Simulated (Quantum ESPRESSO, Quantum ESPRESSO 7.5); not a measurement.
# Ta(100) under a row of overlayers

Aim: how a monolayer of each of several elements shifts the work function of Ta(100).

Method: plane-wave DFT, PBE, GBRV ultrasoft pseudopotentials, in Quantum ESPRESSO 7.5.

**What experiment says.**

“Anisotropic work function of elemental crystals” (2019, arxiv:1902.07811) quotes from earlier work for Ta (clean (100) face): work function (clean (100) face) 4.1 eV.

## 1. The starting structure

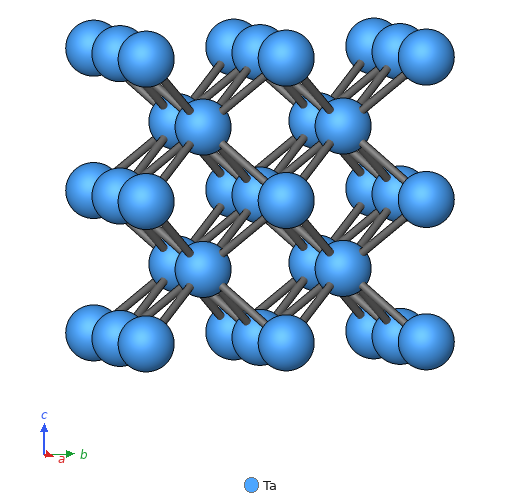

The cell as given, from the side, with the c axis up (tantalum blue). 2×2×1 cells are drawn. Some periodic images of atoms are drawn too.

The cell holds 5 atoms: 5 Ta. Its edges and angles: a = 3.310 Å, b = 3.310 Å, c = 22.620 Å, α = 90.0°, β = 90.0°, γ = 90.0°. It derives from Ta. Vacuum lies along c.

This is the clean slab. Each overlayer is one atom a surface cell, set on the top site and held there by symmetry.

## 2. Relaxing the ions, clean face, with nosym = False

A first try, with the settings that serve most slabs.

The input, clean.relax.try.in:

```
&control
  prefix = 'clean.relax'
  outdir = './out'
  pseudo_dir = './pseudo'
  nstep = 40
  forc_conv_thr = 0.001
  calculation = 'relax'
/
&system
  ibrav = 0
  nat = 5
  ntyp = 1
  ecutwfc = 40
  ecutrho = 200
  occupations = 'smearing'
  smearing = 'mv'
  degauss = 0.02
/
&electrons
  conv_thr = 1e-07
  mixing_beta = 0.4
  electron_maxstep = 120
  mixing_mode = 'local-TF'
/
&ions
/
ATOMIC_SPECIES
  Ta  180.9479  ta_pbe_v1.uspp.F.UPF
CELL_PARAMETERS angstrom
  3.31000000000000 0.00000000000000 0.00000000000000
  0.00000000000000 3.31000000000000 0.00000000000000
  0.00000000000000 0.00000000000000 22.62000000000000
ATOMIC_POSITIONS crystal
  Ta  0.000000000000 0.000000000000 0.353669319187 0 0 0
  Ta  0.500000000000 0.500000000000 0.426834659593 0 0 0
  Ta  0.000000000000 0.000000000000 0.500000000000 0 0 0
  Ta  0.500000000000 0.500000000000 0.573165340407
  Ta  0.000000000000 0.000000000000 0.646330680813
K_POINTS automatic
  8 8 1 0 0 0
```

The run is started by

```bash
> OMP_NUM_THREADS=1 mpirun -n 4 pw.x -nk 4 -in clean.relax.try.in > clean.relax.try.out
```

What it wrote:

```text
Program PWSCF v.7.5 starts
[citation notice left out]

     Parallel version (MPI & OpenMP), running on       4 processor cores
     Number of MPI processes:                 4
     Threads/MPI process:                     1

     MPI processes distributed on     1 nodes
[...]
Current dimensions of program PWSCF are:
     Max number of different atomic species (ntypx) = 10
     Max number of k-points (npk) =  40000
     Max angular momentum in pseudopotentials (lmaxx) =  4
     Message from routine setup:
     using ibrav=0 with symmetry is DISCOURAGED, use correct ibrav instead

     K-points division:     npool     =       4
     Subspace diagonalization in iterative solution of the eigenvalue problem:
     a serial algorithm will be used

     G-vector sticks info
     --------------------
     sticks:   dense  smooth     PW     G-vecs:    dense   smooth      PW
     Sum         621     497    149                79701    57253    9707

     Using Slab Decomposition

     bravais-lattice index     =            0
     lattice parameter (alat)  =       6.2550  a.u.
     unit-cell volume          =    1672.4194 (a.u.)^3
     number of atoms/cell      =            5
     number of atomic types    =            1
     number of electrons       =        65.00
     number of Kohn-Sham states=           40
     kinetic-energy cutoff     =      40.0000  Ry
     charge density cutoff     =     200.0000  Ry
     scf convergence threshold =      1.0E-07
     mixing beta               =       0.4000
     number of iterations used =            8  local-TF  mixing
     energy convergence thresh.=      1.0E-04
     force convergence thresh. =      1.0E-03
     Exchange-correlation= SLA  PW   PBE  PBE
                           (   1   4   3   4   0   0   0)
     nstep                     =           40

[...]
PseudoPot. # 1 for Ta read from file:
     ./pseudo/ta_pbe_v1.uspp.F.UPF
     Pseudo is Ultrasoft + core correction, Zval = 13.0
     Generated by new atomic code, or converted to UPF format
     Using radial grid of  921 points,  7 beta functions with:
                l(1) =   0
                l(2) =   0
                l(3) =   1
                l(4) =   1
                l(5) =   2
                l(6) =   2
                l(7) =   3
     Q(r) pseudized with  6 coefficients,  rinner =    1.300   1.300   1.300
                                                       1.300   1.300   1.300
                                                       1.300

     atomic species   valence    mass     pseudopotential
     Ta               13.00   180.94790     Ta( 1.00)

     16 Sym. Ops., with inversion, found

   Cartesian axes

     site n.     atom                  positions (alat units)
[...]
negative rho (up, down):  4.820E-01 0.000E+00

[...]
total energy              =    -708.86217921 Ry
     estimated scf accuracy    <       2.49925478 Ry

[...]
iteration # 26     ecut=    40.00 Ry     beta= 0.40
[...]
negative rho (up, down):  4.864E-01 0.000E+00

[...]
total energy              =    -709.11855830 Ry
     estimated scf accuracy    <       0.00000075 Ry

     iteration # 27     ecut=    40.00 Ry     beta= 0.40
[...]
negative rho (up, down):  4.864E-01 0.000E+00

[...]
End of self-consistent calculation

          k = 0.0000 0.0000 0.0000 (  7143 PWs)   bands (ev):

   -63.7629 -63.7629 -62.8174 -62.7750 -62.6576 -30.2849 -30.2814 -30.1183
   -30.1183 -30.1146 -30.1146 -29.5236 -29.3964 -29.3964 -29.3106 -29.1478
   -29.1478 -28.9442 -28.8428 -28.8428  -2.9689  -1.5433   0.3107   0.8953
     1.0084   1.4232   1.7449   3.2747   4.3596   4.5279   5.0150   5.0150
     5.0384   5.0385   5.2810   5.3327   5.6916   5.6916   6.0419   7.1658

[...]
the Fermi energy is     4.5563 ev

!    total energy              =    -709.11855832 Ry
     estimated scf accuracy    <       0.00000003 Ry
     smearing contrib. (-TS)   =      -0.00133730 Ry
     internal energy E=F+TS    =    -709.11722102 Ry

     The total energy is F=E-TS. E is the sum of the following terms:
     one-electron contribution =   -4000.04466869 Ry
     hartree contribution      =    1997.67631251 Ry
     xc contribution           =    -210.73295055 Ry
     ewald contribution        =    1503.98408570 Ry

     convergence has been achieved in  27 iterations

     negative rho (up, down):  4.864E-01 0.000E+00

     Forces acting on atoms (cartesian axes, Ry/au):

     atom    1 type  1   force =     0.00000000    0.00000000    0.05160839
     atom    2 type  1   force =     0.00000000    0.00000000   -0.05632436
     atom    3 type  1   force =     0.00000000    0.00000000    0.00000000
     atom    4 type  1   force =     0.00000000    0.00000000    0.05632436
     atom    5 type  1   force =     0.00000000    0.00000000   -0.05160839

     Total force =     0.076393     Total SCF correction =     0.000385

     BFGS Geometry Optimization
     Energy error            =      5.2E-03 Ry
     Gradient error          =      5.6E-02 Ry/Bohr

     number of scf cycles    =   1
     number of bfgs steps    =   0

     energy             new  =    -709.1185583180 Ry

     new trust radius        =       0.0563243610 bohr
     new conv_thr            =       0.0000001000 Ry

ATOMIC_POSITIONS (crystal)
Ta               0.0000000000        0.0000000000        0.3536693192    0   0   0
Ta               0.5000000000        0.5000000000        0.4268346596    0   0   0
Ta               0.0000000000        0.0000000000        0.5000000000    0   0   0
Ta               0.5000000000        0.5000000000        0.5744830048
Ta               0.0000000000        0.0000000000        0.6451233430

 %%%%%%%%%%%%%%%%%%%%%%%%%%%%%%%%%%%%%%%%%%%%%%%%%%%%%%%%%%%%%%%%%%%%%%%%%%%%%%
     Error in routine checkallsym (1):
     some of the original symmetry operations not satisfied
 %%%%%%%%%%%%%%%%%%%%%%%%%%%%%%%%%%%%%%%%%%%%%%%%%%%%%%%%%%%%%%%%%%%%%%%%%%%%%%

     stopping ...
[the rest left out]
```

The job ended after 69 s (4 MPI ranks of Arm Neoverse V1, shared host; peak memory 0.87 GiB).

This try failed: “checkallsym (1): some of the original symmetry operations not satisfied”.

The message: “checkallsym (1): some of the original symmetry operations not satisfied”. The slab starts symmetric, and holding atoms on one side alone breaks that symmetry at the first step; without symmetry the check falls away, at the price of more k points.

## 3. Relaxation with pw.x, clean face

The run is repeated without symmetry.

The upper layers and the overlayer are relaxed in a plain periodic cell; the small field of the images is left in for this step. Atoms flagged 0 0 0 are held.

clean.relax.in, as its differences from the input of step 2:

```diff
@@ -17,2 +17,3 @@
   degauss = 0.02
+  nosym = .true.
 /
```

The run is started by

```bash
> OMP_NUM_THREADS=1 mpirun -n 4 pw.x -nk 4 -in clean.relax.in > clean.relax.out
```

What it wrote:

```text
[banner, memory and clock lines left out]
Program PWSCF v.7.5 starts
[citation notice left out]

[...]
bravais-lattice index     =            0
     lattice parameter (alat)  =       6.2550  a.u.
     unit-cell volume          =    1672.4194 (a.u.)^3
     number of atoms/cell      =            5
     number of atomic types    =            1
     number of electrons       =        65.00
     number of Kohn-Sham states=           40
     kinetic-energy cutoff     =      40.0000  Ry
     charge density cutoff     =     200.0000  Ry
     scf convergence threshold =      1.0E-07
     mixing beta               =       0.4000
     number of iterations used =            8  local-TF  mixing
     energy convergence thresh.=      1.0E-04
     force convergence thresh. =      1.0E-03
     Exchange-correlation= SLA  PW   PBE  PBE
                           (   1   4   3   4   0   0   0)
     nstep                     =           40

[...]
PseudoPot. # 1 for Ta read from file:
     ./pseudo/ta_pbe_v1.uspp.F.UPF
     Pseudo is Ultrasoft + core correction, Zval = 13.0
     Generated by new atomic code, or converted to UPF format
     Using radial grid of  921 points,  7 beta functions with:
                l(1) =   0
                l(2) =   0
                l(3) =   1
                l(4) =   1
                l(5) =   2
                l(6) =   2
                l(7) =   3
     Q(r) pseudized with  6 coefficients,  rinner =    1.300   1.300   1.300
                                                       1.300   1.300   1.300
                                                       1.300

     atomic species   valence    mass     pseudopotential
     Ta               13.00   180.94790     Ta( 1.00)

     No symmetry found

[...]
number of k points=    34  Marzari-Vanderbilt smearing, width (Ry)=  0.0200
[...]
Dense  grid:    79701 G-vectors     FFT dimensions: (  30,  30, 200)

     Smooth grid:    57253 G-vectors     FFT dimensions: (  25,  25, 180)

     Initial potential from superposition of free atoms

     starting charge      64.9944, renormalised to      65.0000

     negative rho (up, down):  4.684E-01 0.000E+00
     Starting wfcs are   65 randomized atomic wfcs

     per-process dynamical memory:    91.6 Mb

     Self-consistent Calculation

     iteration #  1     ecut=    40.00 Ry     beta= 0.40
     Davidson diagonalization with overlap
     ethr =  1.00E-02,  avg # of iterations =  2.0

     negative rho (up, down):  4.723E-01 0.000E+00

     total energy              =    -709.23198004 Ry
     estimated scf accuracy    <       5.06565368 Ry

     iteration #  2     ecut=    40.00 Ry     beta= 0.40
[...]
negative rho (up, down):  4.820E-01 0.000E+00

[...]
total energy              =    -708.86176151 Ry
     estimated scf accuracy    <       2.49973870 Ry

     iteration #  3     ecut=    40.00 Ry     beta= 0.40
[...]
negative rho (up, down):  4.730E-01 0.000E+00

[...]
total energy              =    -708.60958555 Ry
     estimated scf accuracy    <       2.64128639 Ry

     iteration #  4     ecut=    40.00 Ry     beta= 0.40
[...]
negative rho (up, down):  4.807E-01 0.000E+00

[...]
total energy              =    -709.45776671 Ry
     estimated scf accuracy    <       5.61466850 Ry

     iteration #  5     ecut=    40.00 Ry     beta= 0.40
[...]
negative rho (up, down):  4.821E-01 0.000E+00

[...]
total energy              =    -709.30657532 Ry
     estimated scf accuracy    <       5.24822010 Ry

     iteration #  6     ecut=    40.00 Ry     beta= 0.40
[...]
negative rho (up, down):  4.819E-01 0.000E+00

[...]
total energy              =    -709.30164438 Ry
     estimated scf accuracy    <       3.76146654 Ry

[...]
iteration # 27     ecut=    40.00 Ry     beta= 0.40
[...]
negative rho (up, down):  4.865E-01 0.000E+00

[...]
total energy              =    -709.11855830 Ry
     estimated scf accuracy    <       0.00000049 Ry

     iteration # 28     ecut=    40.00 Ry     beta= 0.40
[...]
negative rho (up, down):  4.864E-01 0.000E+00

[...]
total energy              =    -709.11855831 Ry
     estimated scf accuracy    <       0.00000018 Ry

     iteration # 29     ecut=    40.00 Ry     beta= 0.40
[...]
negative rho (up, down):  4.864E-01 0.000E+00

[...]
total energy              =    -709.11855832 Ry
     estimated scf accuracy    <       0.00000027 Ry

     iteration # 30     ecut=    40.00 Ry     beta= 0.40
[...]
negative rho (up, down):  4.864E-01 0.000E+00

[...]
End of self-consistent calculation

          k = 0.0000 0.0000 0.0000 (  7143 PWs)   bands (ev):

   -63.7625 -63.7625 -62.8173 -62.7749 -62.6574 -30.2846 -30.2811 -30.1179
   -30.1179 -30.1142 -30.1142 -29.5234 -29.3962 -29.3962 -29.3105 -29.1477
   -29.1477 -28.9440 -28.8426 -28.8426  -2.9685  -1.5430   0.3110   0.8956
     1.0087   1.4235   1.7451   3.2751   4.3598   4.5281   5.0153   5.0153
     5.0387   5.0387   5.2812   5.3329   5.6919   5.6919   6.0422   7.1661

          k = 0.0000 0.1250 0.0000 (  7139 PWs)   bands (ev):

   -63.7612 -63.7612 -62.8121 -62.7741 -62.6609 -30.2885 -30.2848 -30.1518
   -30.1511 -30.1093 -30.1063 -29.5232 -29.4717 -29.3780 -29.2605 -29.1818
   -29.1507 -28.9158 -28.8637 -28.8611  -2.6460  -1.2885   0.4469   1.0757
     1.2442   1.4761   1.9839   3.2596   4.1765   4.4635   4.5336   4.6810
     4.7077   5.2013   5.2277   5.3825   5.3869   6.4490   6.4907   6.5907

[...]
the Fermi energy is     4.5565 ev

!    total energy              =    -709.11855833 Ry
     estimated scf accuracy    <       0.00000002 Ry
     smearing contrib. (-TS)   =      -0.00133691 Ry
     internal energy E=F+TS    =    -709.11722142 Ry

     The total energy is F=E-TS. E is the sum of the following terms:
     one-electron contribution =   -4000.04294339 Ry
     hartree contribution      =    1997.67457926 Ry
     xc contribution           =    -210.73294299 Ry
     ewald contribution        =    1503.98408570 Ry

     convergence has been achieved in  30 iterations

     negative rho (up, down):  4.864E-01 0.000E+00

     Forces acting on atoms (cartesian axes, Ry/au):

     atom    1 type  1   force =     0.00000015    0.00000001    0.05163488
     atom    2 type  1   force =     0.00000001   -0.00000003   -0.05634123
     atom    3 type  1   force =     0.00000001   -0.00000007    0.00000746
     atom    4 type  1   force =    -0.00000008   -0.00000003    0.05634501
     atom    5 type  1   force =    -0.00000009    0.00000013   -0.05164612

     Total force =     0.076434     Total SCF correction =     0.000577

     BFGS Geometry Optimization
     Energy error            =      5.3E-03 Ry
     Gradient error          =      5.6E-02 Ry/Bohr

     number of scf cycles    =   1
     number of bfgs steps    =   0

     energy             new  =    -709.1185583331 Ry

     new trust radius        =       0.0563450087 bohr
     new conv_thr            =       0.0000001000 Ry

ATOMIC_POSITIONS (crystal)
Ta               0.0000000000        0.0000000000        0.3536693192    0   0   0
Ta               0.5000000000        0.5000000000        0.4268346596    0   0   0
Ta               0.0000000000        0.0000000000        0.5000000000    0   0   0
Ta               0.4999999869        0.4999999947        0.5744834878
Ta              -0.0000000138        0.0000000202        0.6451224602

[...]
NEW-OLD atomic charge density approx. for the potential

     negative rho (up, down):  4.912E-01 0.000E+00

     per-process dynamical memory:   115.5 Mb

[...]
!    total energy              =    -709.12365579 Ry
[...]
Total force =     0.056777     Total SCF correction =     0.000075
[...]
number of bfgs steps    =   1
[...]
energy             new  =    -709.1236557924 Ry
[...]
new trust radius        =       0.0619795096 bohr
[...]
!    total energy              =    -709.12747218 Ry
[...]
Total force =     0.033473     Total SCF correction =     0.000781
[...]
number of bfgs steps    =   2
[...]
energy             new  =    -709.1274721848 Ry
[...]
new trust radius        =       0.0929692644 bohr
[...]
!    total energy              =    -709.12937911 Ry
[...]
Total force =     0.013047     Total SCF correction =     0.000202
[...]
number of bfgs steps    =   3
[...]
energy             new  =    -709.1293791062 Ry
[...]
new trust radius        =       0.0096007702 bohr
[...]
!    total energy              =    -709.12988152 Ry
[...]
Total force =     0.009419     Total SCF correction =     0.000036
[...]
number of bfgs steps    =   6
[...]
energy             new  =    -709.1298815250 Ry
[...]
new trust radius        =       0.0237619063 bohr
[...]
Self-consistent Calculation

[...]
iteration # 12     ecut=    40.00 Ry     beta= 0.40
[...]
negative rho (up, down):  4.893E-01 0.000E+00

[...]
End of self-consistent calculation

          k = 0.0000 0.0000 0.0000 (  7143 PWs)   bands (ev):

   -63.7129 -63.4160 -62.8136 -62.7037 -62.5145 -30.2388 -30.0646 -30.0646
   -30.0396 -29.8675 -29.8675 -29.5186 -29.3578 -29.3578 -29.1876 -28.9939
   -28.9939 -28.8801 -28.7705 -28.7705  -2.9422  -1.5127   0.4137   0.8205
     1.0472   1.5834   1.5944   3.3438   4.4233   4.6018   5.0332   5.0332
     5.1817   5.2408   5.2408   5.6782   5.6996   5.6996   5.8570   7.1634

          k = 0.0000 0.1250 0.0000 (  7139 PWs)   bands (ev):

   -63.7115 -63.4139 -62.8089 -62.7057 -62.5154 -30.2428
```

It took 11 min on 4 MPI ranks; peak memory 0.95 GiB; 45 min of CPU time.

Step by step:

| step | energy less that of the first step (eV) | largest force (eV/Å) |
| --- | --- | --- |
| 1 | 0.0000 | 1.4487 |
| 2 | -0.0694 | 1.0699 |
| 3 | -0.1213 | 0.7275 |
| 4 | -0.1472 | 0.2855 |
| 5 | -0.1493 | 0.2463 |
| 6 | -0.1514 | 0.2186 |
| 7 | -0.1541 | 0.1903 |
| 8 | -0.1573 | 0.1496 |
| 9 | -0.1607 | 0.0851 |
| 10 | -0.1623 | 0.0038 |
| 11 | -0.1623 | 0.0002 |

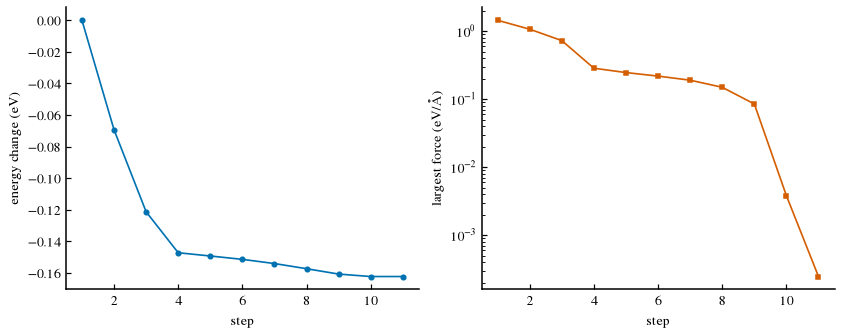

Energy and largest force along the relaxation.

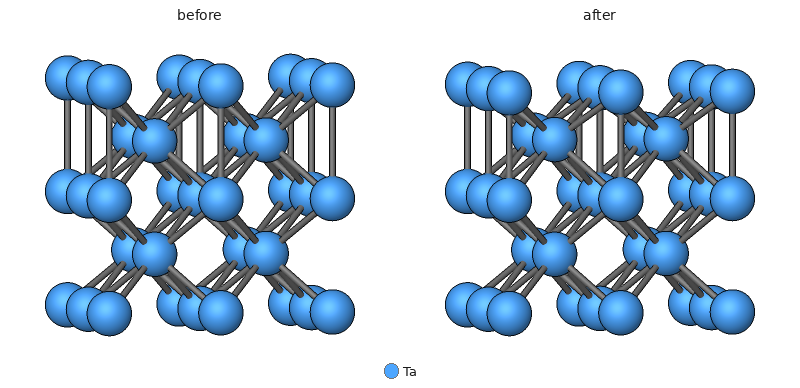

The structure before and after the relaxation, drawn at the same scale.

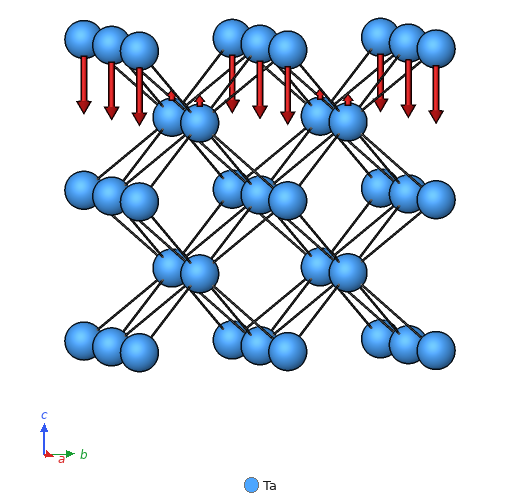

Displacements in the relaxation, exaggerated; the longest in the cell stands for 0.18 Å. 2×2×1 cells are drawn. Some periodic images of atoms are drawn too.

The atoms that moved most (Å):

| atom | dx | dy | dz | length |
| --- | --- | --- | --- | --- |
| Ta5 | 0.000 | 0.000 | -0.182 | 0.182 |
| Ta4 | 0.000 | 0.000 | 0.038 | 0.038 |

The relaxation lowers the energy by 32 meV an atom. On the free atoms the largest force ends at 0.000 eV/Å.

This step gave:

```
free energy  : -9648.2118 eV
Fermi energy : 4.586 eV
```

(Part 1 of 11 ends here.)

[Logs are printed without paths, hosts, clocks, repeated set-up lines and the standing remarks that a program may print on its own settings, such as how far it seeks lower states.]

[Hosts, paths, dates, database ids (printed as entryN), source tags and the programs' standing remarks are cut or masked in the printed files.]

[Maps of the electrostatic potential energy from the unnamed code leave out the sawtooth potential of an applied field or a dipole correction, so their vacuum need not be flat; planar profiles and work functions include it.]
